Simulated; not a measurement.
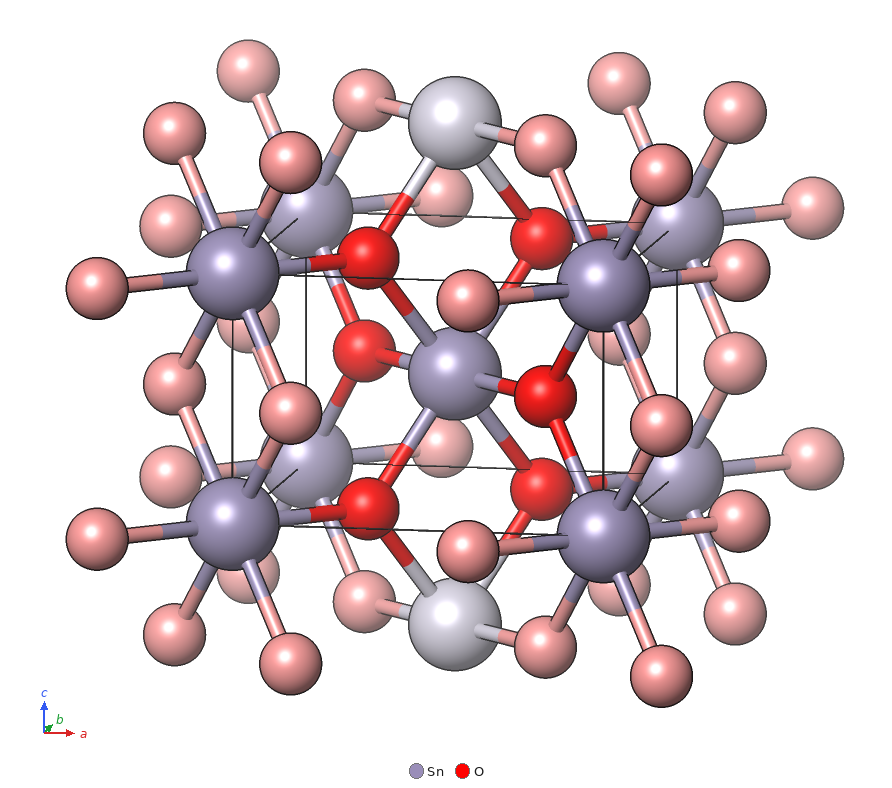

We look at a ball-and-stick model of the crystal slightly off an axis. The conventional unit cell is outlined; an atom on or near a face, edge or corner is repeated at each equivalent position. Periodic images bonded to atoms of the box are shown as well, in fainter colours. Cell: a = 4.674 Å, b = 4.674 Å, c = 3.143 Å, α = 90.00°, β = 90.00°, γ = 90.00°.

Description:

The formula is SnO$_{2}$. It takes space group P4_2/mnm (No. 136) on a primitive tetragonal lattice. The arrangement is known as rutile. With Z = 2, the cell contains 2 Sn, 4 O. The coordination shell of Sn holds six O in a distorted octahedral arrangement at about 2.0 Å. O bonds to three Sn at about 2.0 Å. The bonds build a three-dimensional framework.

Source of the structure: a structure as deposited in the Crystallography Open Database. The cell was then strained or its atoms displaced on purpose. The atoms were relaxed in a fixed cell with the program, DFT, PBE, plane-wave PAW, scalar-relativistic, frozen cores.

At this level of theory the cell isn't at rest (compressed, at 21 GPa), so its distances can differ from those at equilibrium, the more so the softer the solid.

Run time: the run behind this (6 atoms in its input) needed 45 s on one thread of Intel Xeon at 2.5 GHz (Skylake/Cascade Lake), with a peak memory of 0.43 GiB. Launch command: `dft run input.yaml --threads 1 --pin off --max-ram 3072MiB --backend cpu --events-out ev --progress --plain --runs-dir out`. The host was shared with other jobs. The program was a development build.
